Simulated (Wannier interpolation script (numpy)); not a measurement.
# Anomalous Hall conductivity of GaFe₃ from two sets of Wannier functions

GaFe₃ (space group Fm3̄m, No. 225); a = 5.783 Å. One run (PBE with spin–orbit coupling in the unnamed code) was turned into two sets of Wannier functions: one by projecting on atomic orbitals, one whose spread was then minimised. The physics shouldn't depend on this choice, so the difference hints at the error of the interpolation and of the sums, which run over 64 × 64 × 64 and 40 × 40 × 40 points. Counted along the magnetisation, which points along a body diagonal of the cube, with Fermi occupations at 300 K.

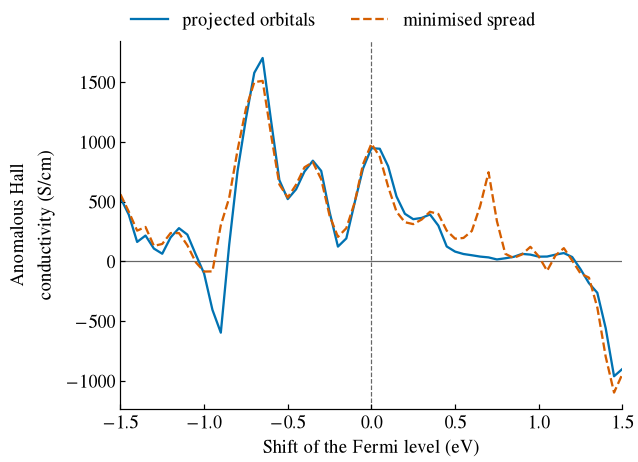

At the Fermi level the anomalous Hall conductivity is 947 with the projected orbitals and 984 S/cm with the minimised spread. Over the range shown the curves lie at most 900 S/cm apart, at −0.90 eV, or 53 % of the largest value. The sum holds the intrinsic contribution only, without scattering.

Unless a measurement is named, the values are calculated.

Wall times of the underlying runs (Wannier interpolation script, PBE, spin-orbit, GaFe3, 4 atoms, k-mesh 4×4×4, cutoff 980 eV), all on 8 threads of Arm Neoverse N1, shared host:

| run | wall time |
| --- | --- |
| sums over meshes up to 64×64×64 | 4.4 min |
| sums over meshes up to 20×20×20 | 29 s |

Each time is that of one step. Some steps read the files of earlier runs, which need not all be listed here.
